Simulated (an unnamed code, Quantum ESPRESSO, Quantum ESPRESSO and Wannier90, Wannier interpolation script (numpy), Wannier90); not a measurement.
## MnSi: anomalous Hall and Nernst conductivities from Wannier functions

Wanted: a Wannier model of MnSi with spin–orbit coupling, checked against the run, and its Hall response.

Main program and level: Quantum ESPRESSO and Wannier90; PBE, plane waves, spinors with spin–orbit coupling; Wannier interpolation.

The database entry behind the starting cell differs from later determinations by our own check (0.1 to 0.3 % short, probably kX units), so it need not match the best structure at ambient conditions.

**1. Starting point**

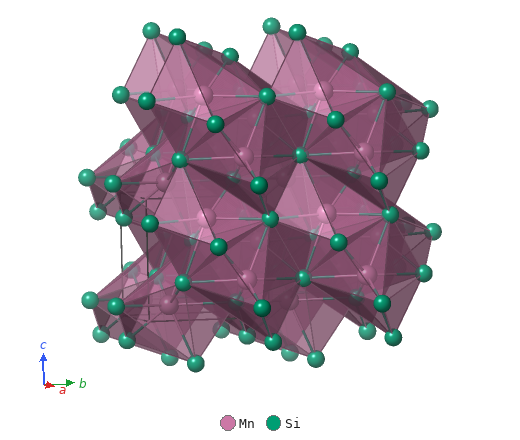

The starting structure, seen slightly off an axis (manganese pink, silicon teal). 2×2×2 cells are drawn. Some periodic images of atoms are drawn too.

Structure file:

```cif
data_structure
_symmetry_space_group_name_H-M 'P2_13'
_symmetry_Int_Tables_number 198
_cell_length_a 4.5480
_cell_length_b 4.5480
_cell_length_c 4.5480
_cell_angle_alpha 90.000
_cell_angle_beta 90.000
_cell_angle_gamma 90.000
_cell_volume 94.07
loop_
_atom_site_label
_atom_site_type_symbol
_atom_site_symmetry_multiplicity
_atom_site_Wyckoff_symbol
_atom_site_fract_x
_atom_site_fract_y
_atom_site_fract_z
_atom_site_occupancy
Mn1 Mn 4 a 0.13800 0.13800 0.13800 1
Si1 Si 4 a 0.84600 0.84600 0.84600 1
```

The cell is taken from the Crystallography Open Database. 

**2. Self-consistent run**

Anomalous and spin Hall currents need spin–orbit coupling here, so the states are spinors from the start. The run fixes the density and the energy scale for the windows of the Wannier step. With the coupling on, the direction of the moments lowers the symmetry and decides which components may be finite.

Starting order: parallel moments, majority spin along (0.58, 0.58, 0.58).

Contents of scf.in:

```
&control
  calculation = 'scf', prefix = 'w', outdir = './tmp', pseudo_dir = './pseudo'
/
&system
  ibrav = 0, nat = 8, ntyp = 2
  ecutwfc = 72
  occupations = 'smearing', smearing = 'fd', degauss = 0.003675
  nbnd = 139
  noncolin = .true., lspinorb = .true.
  starting_magnetization(1) = 0.350, angle1(1) = 54.7356, angle2(1) = 45.0000
/
&electrons
  conv_thr = 1e-09, mixing_beta = 0.4, mixing_mode = 'plain', electron_maxstep = 100
/
CELL_PARAMETERS angstrom
 4.54800000 0.00000000 0.00000000
 0.00000000 4.54800000 0.00000000
 0.00000000 0.00000000 4.54800000
ATOMIC_SPECIES
 Mn 1.0 Mn.upf
 Si 1.0 Si.upf
ATOMIC_POSITIONS crystal
 Mn 0.13800000 0.13800000 0.13800000
 Mn 0.36200000 0.86200000 0.63800000
 Mn 0.63800000 0.36200000 0.86200000
 Mn 0.86200000 0.63800000 0.36200000
 Si 0.84600000 0.84600000 0.84600000
 Si 0.65400000 0.15400000 0.34600000
 Si 0.34600000 0.65400000 0.15400000
 Si 0.15400000 0.34600000 0.65400000
K_POINTS automatic
 4 4 4 0 0 0
```

Started as:

```sh
$ OMP_NUM_THREADS=1 mpirun -n 8 pw.x -nk 8 -in scf.in > scf.out
```

What it wrote:

```text
[excerpt: banner, timings and solver notes left out]
Program PWSCF v.7.5 starts
     bravais-lattice index     =            0
     lattice parameter (alat)  =       8.5945  a.u.
     unit-cell volume          =     634.8308 (a.u.)^3
     number of atoms/cell      =            8
     number of atomic types    =            2
     number of electrons       =        76.00
     number of Kohn-Sham states=          139
     kinetic-energy cutoff     =      72.0000  Ry
     charge density cutoff     =     288.0000  Ry
     scf convergence threshold =      1.0E-09
     mixing beta               =       0.4000
     number of iterations used =            8  plain     mixing
     Exchange-correlation= PBE
                           (   1   4   3   4   0   0   0)
     Noncollinear calculation with spin-orbit
     celldm(1)=   8.594474  celldm(2)=   0.000000  celldm(3)=   0.000000
     celldm(4)=   0.000000  celldm(5)=   0.000000  celldm(6)=   0.000000
     crystal axes: (cart. coord. in units of alat)
               a(1) = (   1.000000   0.000000   0.000000 )
               a(2) = (   0.000000   1.000000   0.000000 )
               a(3) = (   0.000000   0.000000   1.000000 )
     reciprocal axes: (cart. coord. in units 2 pi/alat)
               b(1) = (  1.000000  0.000000  0.000000 )
               b(2) = (  0.000000  1.000000  0.000000 )
               b(3) = (  0.000000  0.000000  1.000000 )
     PseudoPot. # 1 for Mn read from file:
     ./pseudo/Mn.upf
     Pseudo is Norm-conserving + core correction, Zval = 15.0
     Generated using ONCVPSP code by D. R. Hamann
     PseudoPot. # 2 for Si read from file:
     ./pseudo/Si.upf
     Pseudo is Norm-conserving + core correction, Zval =  4.0
     Generated using ONCVPSP code by D. R. Hamann
     atomic species   valence    mass     pseudopotential
     Mn               15.00     1.00000     Mn( 1.00)
     Si                4.00     1.00000     Si( 1.00)
      3 Sym. Ops. (no inversion) found
   Cartesian axes
     site n.     atom                  positions (alat units)
         1        Mn     tau(   1) = (   0.1380000   0.1380000   0.1380000  )
         2        Mn     tau(   2) = (   0.3620000   0.8620000   0.6380000  )
         3        Mn     tau(   3) = (   0.6380000   0.3620000   0.8620000  )
         4        Mn     tau(   4) = (   0.8620000   0.6380000   0.3620000  )
         5        Si     tau(   5) = (   0.8460000   0.8460000   0.8460000  )
         6        Si     tau(   6) = (   0.6540000   0.1540000   0.3460000  )
[... cut ...]
    31.5160  31.5226  31.6643
          k = 0.5000-0.2500 0.5000 (  6536 PWs)   bands (ev):
   -63.8949 -63.8946 -63.8865 -63.8861 -62.7623 -62.7623 -62.7535 -62.7535
   -33.3601 -33.3056 -33.3006 -33.2654 -33.0699 -33.0357 -32.9981 -32.9234
   -32.3093 -32.2643 -32.2555 -32.2165 -31.6488 -31.6407 -31.6291 -31.5081
   -31.4404 -31.2880 -31.2525 -31.1916 -31.0912 -31.0750 -31.0238 -30.9755
     6.0468   6.0468   6.0953   6.0953   7.0438   7.0439   7.0477   7.0478
     9.7502   9.7502   9.8394   9.8395  10.8401  10.8402  11.0046  11.0046
    12.6239  12.6242  12.7676  12.7679  13.1978  13.1980  13.2497  13.2502
    13.3262  13.3267  13.5687  13.5689  13.9699  13.9700  14.4008  14.4029
    14.4389  14.4412  14.6700  14.6740  14.7886  14.7936  15.0384  15.0405
    15.4385  15.4397  15.6481  15.6544  15.7345  15.7396  16.1959  16.1984
    16.2705  16.2728  16.7099  16.7101  17.0396  17.0398  17.5396  17.5396
    19.1554  19.1555  19.5165  19.5165  20.2208  20.2209  20.7339  20.7339
    21.5019  21.5020  21.6256  21.6257  22.2873  22.2874  22.4502  22.4505
    22.5041  22.5044  22.7378  22.7378  23.7565  23.7565  23.9937  23.9938
    25.4923  25.4924  25.6887  25.6892  25.7662  25.7668  25.9492  25.9493
    27.1114  27.1114  27.3042  27.3043  27.6537  27.6537  27.7708  27.7708
    29.6225  29.6225  29.8230  29.8230  30.0632  30.0633  30.0898  30.0899
    31.8312  31.8315  31.8795
     the Fermi energy is    15.8442 ev
!    total energy              =    -905.27145096 Ry
     estimated scf accuracy    <          8.3E-10 Ry
     smearing contrib. (-TS)   =      -0.00276499 Ry
     internal energy E=F+TS    =    -905.26868596 Ry
     The total energy is F=E-TS. E is the sum of the following terms:
     one-electron contribution =    -439.74070305 Ry
     hartree contribution      =     263.90055263 Ry
     xc contribution           =    -159.19720118 Ry
     ewald contribution        =    -570.23133436 Ry
     total magnetization       =     2.41     2.41     2.41 Bohr mag/cell
     absolute magnetization    =     4.98 Bohr mag/cell
     convergence has been achieved in  29 iterations
     XML data file, charge density, pseudopotentials, collected wavefunctions
     Called by init_run:
     Called by electrons:
     Called by c_bands:
     Called by *egterg:
     Called by h_psi:
                                        0.00s GPU  (     331 calls)
     General routines
     Parallel routines
=------------------------------------------------------------------------------=
   JOB DONE.
=------------------------------------------------------------------------------=
=------------------------------------------------------------------------------=
   JOB DONE.
=------------------------------------------------------------------------------=
```

The job ended after 7.4 min (8 MPI ranks of Arm Neoverse V1, shared host; 59 min of CPU time).

This step gave:

```yaml
fermi_energy: 15.84 eV
magnetization: 2.41, 2.41, 2.41 μB
absolute_magnetization: 4.98 μB
```

Spin moment in the sphere by atom:

```tsv
atom	x (μB)	y (μB)	z (μB)	size
Mn1	0.62	0.62	0.62	1.08
Mn2	0.62	0.62	0.62	1.08
Mn3	0.62	0.62	0.62	1.08
Mn4	0.62	0.62	0.62	1.08
Si5	-0.03	-0.03	-0.03	0.05
Si6	-0.03	-0.03	-0.03	0.05
Si7	-0.03	-0.03	-0.03	0.05
Si8	-0.03	-0.03	-0.03	0.05
```

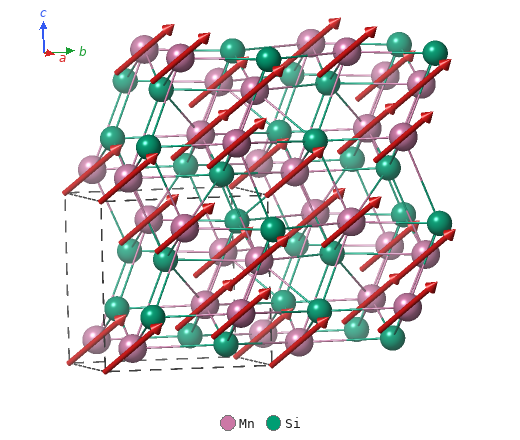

Spin moment in the sphere as arrows, the longest 1.08 μB. 2×2×2 cells are drawn.

The largest moment ends at 1.1 μB, far under the largest typed one.

**3. Reference path**

A path that lies mostly off the mesh serves as the test of the interpolation.

Contents of bands.in:

```
&control
  calculation = 'bands', prefix = 'w', outdir = './tmp', pseudo_dir = './pseudo', verbosity = 'low'
/
&system
  ibrav = 0, nat = 8, ntyp = 2
  ecutwfc = 72
  occupations = 'smearing', smearing = 'fd', degauss = 0.003675
  nbnd = 139
  noncolin = .true., lspinorb = .true.
  starting_magnetization(1) = 0.350, angle1(1) = 54.7356, angle2(1) = 45.0000
/
&electrons
  conv_thr = 1e-09, mixing_beta = 0.4, mixing_mode = 'plain', electron_maxstep = 100, diago_full_acc = .true.
/
CELL_PARAMETERS angstrom
 4.54800000 0.00000000 0.00000000
 0.00000000 4.54800000 0.00000000
 0.00000000 0.00000000 4.54800000
ATOMIC_SPECIES
 Mn 1.0 Mn.upf
 Si 1.0 Si.upf
ATOMIC_POSITIONS crystal
 Mn 0.13800000 0.13800000 0.13800000
 Mn 0.36200000 0.86200000 0.63800000
 Mn 0.63800000 0.36200000 0.86200000
 Mn 0.86200000 0.63800000 0.36200000
 Si 0.84600000 0.84600000 0.84600000
 Si 0.65400000 0.15400000 0.34600000
 Si 0.34600000 0.65400000 0.15400000
 Si 0.15400000 0.34600000 0.65400000
K_POINTS crystal_b
6
 0.00000000 0.00000000 0.00000000 10
 0.00000000 0.50000000 0.00000000 10
 0.50000000 0.50000000 0.00000000 10
 0.00000000 0.00000000 0.00000000 10
 0.50000000 0.50000000 0.50000000 10
 0.00000000 0.50000000 0.00000000 10
```

Started as:

```sh
$ OMP_NUM_THREADS=1 mpirun -n 8 pw.x -nk 8 -in bands.in > bands.out
```

What it wrote:

```text
[excerpt: banner, timings and solver notes left out]
[banner, memory and clock lines left out]
     bravais-lattice index     =            0
     lattice parameter (alat)  =       8.5945  a.u.
     unit-cell volume          =     634.8308 (a.u.)^3
     number of atoms/cell      =            8
     number of atomic types    =            2
     number of electrons       =        76.00
     number of Kohn-Sham states=          139
     kinetic-energy cutoff     =      72.0000  Ry
     charge density cutoff     =     288.0000  Ry
     Exchange-correlation= PBE
[...]
18.1532  18.1608  18.6781  18.7006  20.4310  20.4411  20.5112  20.5140
    20.7269  20.7303  21.0351  21.0388  21.0452  21.0475  21.3443  21.3471
    21.6475  21.6595  21.9076  21.9183  22.5264  22.5268  22.7630  22.7631
    24.7735  24.7740  24.8326  24.8332  26.9770  26.9774  27.0819  27.0827
    27.2223  27.2254  27.3346  27.3386  29.4247  29.4336  29.4657  29.4739
    30.5236  30.5260  30.5941  30.5963  31.3520  31.3572  31.3720  31.3782
    32.1951  32.1984  32.2083
     XML data file, pseudopotentials, collected wavefunctions
                                        0.00s GPU  (     314 calls)
                                        0.00s GPU  (     314 calls)
```

Wall time 5.9 min (8 MPI ranks); 47 min of CPU time.

**4. Non-self-consistent run**

This interface needs every point of a uniform mesh, without symmetry, and many empty states for the outer window.

Contents of nscf.in:

```
&control
  calculation = 'nscf', prefix = 'w', outdir = './tmp', pseudo_dir = './pseudo', verbosity = 'low'
/
&system
  ibrav = 0, nat = 8, ntyp = 2
  ecutwfc = 72
  occupations = 'smearing', smearing = 'fd', degauss = 0.003675
  nbnd = 242
  noncolin = .true., lspinorb = .true.
  starting_magnetization(1) = 0.350, angle1(1) = 54.7356, angle2(1) = 45.0000
  nosym = .true., noinv = .true.
/
&electrons
  conv_thr = 1e-09, mixing_beta = 0.4, mixing_mode = 'plain', electron_maxstep = 100, diago_full_acc = .true.
/
CELL_PARAMETERS angstrom
 4.54800000 0.00000000 0.00000000
 0.00000000 4.54800000 0.00000000
 0.00000000 0.00000000 4.54800000
ATOMIC_SPECIES
 Mn 1.0 Mn.upf
 Si 1.0 Si.upf
ATOMIC_POSITIONS crystal
 Mn 0.13800000 0.13800000 0.13800000
 Mn 0.36200000 0.86200000 0.63800000
 Mn 0.63800000 0.36200000 0.86200000
 Mn 0.86200000 0.63800000 0.36200000
 Si 0.84600000 0.84600000 0.84600000
 Si 0.65400000 0.15400000 0.34600000
 Si 0.34600000 0.65400000 0.15400000
 Si 0.15400000 0.34600000 0.65400000
K_POINTS crystal
27
 0.0000000000 0.0000000000 0.0000000000 0.03703704
 0.0000000000 0.0000000000 0.3333333333 0.03703704
 0.0000000000 0.0000000000 0.6666666667 0.03703704
 ... (the rest of the uniform mesh)
```

Started as:

```sh
$ OMP_NUM_THREADS=1 mpirun -n 8 pw.x -nk 8 -in nscf.in > nscf.out
```

What it wrote:

```text
[excerpt: banner, timings and solver notes left out]
[banner, memory and clock lines left out]
     bravais-lattice index     =            0
     lattice parameter (alat)  =       8.5945  a.u.
     unit-cell volume          =     634.8308 (a.u.)^3
     number of atoms/cell      =            8
     number of atomic types    =            2
     number of electrons       =        76.00
     number of Kohn-Sham states=          242
     kinetic-energy cutoff     =      72.0000  Ry
     charge density cutoff     =     288.0000  Ry
[...]
49.3226  49.3317  50.2632  50.4035  50.5908  50.7119  50.8784  50.9755
    51.3849  51.5422  51.5464  51.6212  52.4827  52.5119  52.5198  52.5929
    52.9352  53.0055  53.5724  53.6763  53.8331  53.9180  54.1165  54.2121
    54.2503  54.3950  54.7163  54.7761  54.9629  55.0567  55.5251  55.6695
    55.7084  55.8446
     the Fermi energy is    15.8064 ev
     (compare with:    15.8442 eV, computed in scf)
     XML data file, pseudopotentials, collected wavefunctions
                                        0.00s GPU  (     159 calls)
                                        0.00s GPU  (     159 calls)
```

Elapsed: 6.4 min, on 8 MPI ranks.

**5. Overlaps, projections and spin matrices**

Overlaps between neighbouring points give spreads and the position operator; the spin matrices serve the spin current.

Contents of pw2wan.in:

```
&inputpp
  outdir = './tmp', prefix = 'w', seedname = 'w'
  write_mmn = .true., write_amn = .true., write_spn = .true., spn_formatted = .true.
/
```

Started as:

```sh
$ OMP_NUM_THREADS=1 mpirun -n 8 pw2wannier90.x -in pw2wan.in > pw2wannier90.out
```

What it wrote:

```text
[excerpt: banner, timings and solver notes left out]
[banner, memory and clock lines left out]
     Reading nscf_save data
     ./tmp/w.save/
     IMPORTANT: XC functional enforced from input :
     Exchange-correlation= PBE
                           (   1   4   3   4   0   0   0)
     Any further DFT definition will be discarded
     Please, verify this is what you really want
     Reading collected, re-writing distributed wavefunctions
      Spin CASE ( non-collinear )
  Wannier mode is: standalone
  -----------------
  *** Reading nnkp
  -----------------
[...]
0.138000    0.138000    0.138000  1  1  1    1.000000
[... cut ...]
  *** Compute  A projections
  Number of local k points =       27
  AMN calculated
  ---------------
  *** Compute  M
  ---------------
  Number of local k points =       27
  MMN calculated
  ------------------
  *** Compute  Spin
  ------------------
  Number of local k points =       27
  SPIN calculated
  *** Orbital terms are not computed
  *** SHC terms are not computed
  ----------------
  *** Write bands
  ----------------
  *** Plot info is not printed
  *** Parity info is not printed
  ------------
  *** Stop pp
  ------------
     Internal routines:
     Internal routines:
```

Run time: 50 s. Hardware: 8 MPI ranks; 6.6 min of CPU time.

**6. Wannier90**

The subspace is chosen for smoothness across the zone with the frozen states kept; with no localisation steps the functions are the projections of the trial orbitals on that subspace.

Contents of w.win:

```
num_wann = 104
num_bands = 210
exclude_bands = 1-32
dis_win_max = 55.01
dis_froz_max = 17.84
dis_num_iter = 100
dis_conv_tol = 1e-7
dis_mix_ratio = 0.8
num_iter = 0
conv_tol = 1e-6
conv_window = 4
num_print_cycles = 50
guiding_centres = true
spinors = true
spn_formatted = true
write_u_matrices = true
begin projections
f=0.138000,0.138000,0.138000:s;p;d
f=0.362000,0.862000,0.638000:s;p;d
f=0.638000,0.362000,0.862000:s;p;d
f=0.862000,0.638000,0.362000:s;p;d
f=0.846000,0.846000,0.846000:s;p
f=0.654000,0.154000,0.346000:s;p
f=0.346000,0.654000,0.154000:s;p
f=0.154000,0.346000,0.654000:s;p
end projections
begin unit_cell_cart
ang
 4.54800000 0.00000000 0.00000000
 0.00000000 4.54800000 0.00000000
 0.00000000 0.00000000 4.54800000
end unit_cell_cart
begin atoms_frac
Mn 0.13800000 0.13800000 0.13800000
Mn 0.36200000 0.86200000 0.63800000
Mn 0.63800000 0.36200000 0.86200000
Mn 0.86200000 0.63800000 0.36200000
Si 0.84600000 0.84600000 0.84600000
Si 0.65400000 0.15400000 0.34600000
Si 0.34600000 0.65400000 0.15400000
Si 0.15400000 0.34600000 0.65400000
end atoms_frac
mp_grid = 3 3 3
begin kpoints
 0.0000000000 0.0000000000 0.0000000000
 0.0000000000 0.0000000000 0.3333333333
 0.0000000000 0.0000000000 0.6666666667
 ... (the rest of the uniform mesh)
end kpoints
```

Started as:

```sh
$ OMP_NUM_THREADS=1 mpirun -n 8 wannier90.x w > wannier90.out
```

What it wrote:

```text
[excerpt: banners, tables of k-points and intermediate centres left out]
                                    SYSTEM
                                    ------
                              Lattice Vectors (Ang)
                    a_1     4.548000   0.000000   0.000000
                    a_2     0.000000   4.548000   0.000000
                    a_3     0.000000   0.000000   4.548000
                   Unit Cell Volume:      94.07221  (Ang^3)
                        Reciprocal-Space Vectors (Ang^-1)
                    b_1     1.381527   0.000000   0.000000
                    b_2     0.000000   1.381527   0.000000
                    b_3     0.000000   0.000000   1.381527
 *----------------------------------------------------------------------------*
 |   Site       Fractional Coordinate          Cartesian Coordinate (Ang)     |
 +----------------------------------------------------------------------------+
 | mn   1   0.13800   0.13800   0.13800   |    0.62762   0.62762   0.62762    |
 | mn   2   0.36200   0.86200   0.63800   |    1.64638   3.92038   2.90162    |
 | mn   3   0.63800   0.36200   0.86200   |    2.90162   1.64638   3.92038    |
 | mn   4   0.86200   0.63800   0.36200   |    3.92038   2.90162   1.64638    |
 | si   1   0.84600   0.84600   0.84600   |    3.84761   3.84761   3.84761    |
[... cut ...]
  WF centre and spread   86  (  2.907012,  0.881705,  1.665280 )     1.22396895
  WF centre and spread   87  (  2.879863,  0.635763,  1.394241 )     1.23735774
  WF centre and spread   88  (  2.879381,  0.631740,  1.392778 )     1.22378613
  WF centre and spread   89  (  1.574914,  2.973094,  0.699127 )     1.23615716
  WF centre and spread   90  (  1.575001,  2.972955,  0.699122 )     1.20954245
  WF centre and spread   91  (  1.394485,  2.879837,  0.635590 )     1.23744478
  WF centre and spread   92  (  1.392534,  2.879407,  0.631914 )     1.22369943
  WF centre and spread   93  (  1.637779,  3.154231,  0.607101 )     1.23731597
  WF centre and spread   94  (  1.640463,  3.157183,  0.610023 )     1.22318405
  WF centre and spread   95  (  1.667280,  2.909921,  0.879635 )     1.23768378
  WF centre and spread   96  (  1.665133,  2.906964,  0.881706 )     1.22362581
  WF centre and spread   97  (  0.699133,  1.574899,  2.973045 )     1.23617163
  WF centre and spread   98  (  0.699116,  1.575016,  2.973004 )     1.20952801
  WF centre and spread   99  (  0.879859,  1.667482,  2.909835 )     1.23732903
  WF centre and spread  100  (  0.881482,  1.664931,  2.907050 )     1.22398104
  WF centre and spread  101  (  0.635586,  1.394251,  2.879695 )     1.23740773
  WF centre and spread  102  (  0.631917,  1.392768,  2.879549 )     1.22373741
  WF centre and spread  103  (  0.607217,  1.637798,  3.154096 )     1.23713726
  WF centre and spread  104  (  0.609907,  1.640444,  3.157317 )     1.22336279
  Sum of centres and spreads (236.502005,236.502009,236.502011 )   131.00446474
         Spreads (Ang^2)       Omega I      =    69.560289131
        ================       Omega D      =     0.010650365
                               Omega OD     =    61.433525664
    Final Spread (Ang^2)       Omega Total  =   131.004465160
 Writing checkpoint file w.chk... done
 *---------------------------------------------------------------------------*
 |                               PLOTTING                                    |
 *---------------------------------------------------------------------------*
 *===========================================================================*
 *===========================================================================*
 All done: wannier90 exiting
```

Wannier90's subspace iteration was stopped at its cap, which is common practice; the check of the interpolation is the first test of the model.

This step gave:

| Property | Result |
| --- | --- |
| gauge-invariant spread | 69.56 Å² |
| diagonal spread | 0.01065 Å² |
| off-diagonal spread | 61.43 Å² |
| total spread | 131.0 Å² |

(Part 1 of 3 ends here.)

[Logs and program files are shortened in this print: banners, set-up blocks, solver, clock and traceback lines can be left out without a mark of their own.]

[Logs are printed without paths, hosts, clocks, repeated set-up lines and the standing remarks that a program may print on its own settings, such as how far it seeks lower states.]

[Hosts, paths, dates, database ids (printed as entryN), source tags and the programs' standing remarks are cut or masked in the printed files.]

[Where a cell is said to come from a database of computed structures, the database is the Materials Project.]

[Lattice constants of own cells that a recipe calls measured were typed without a cited source.]
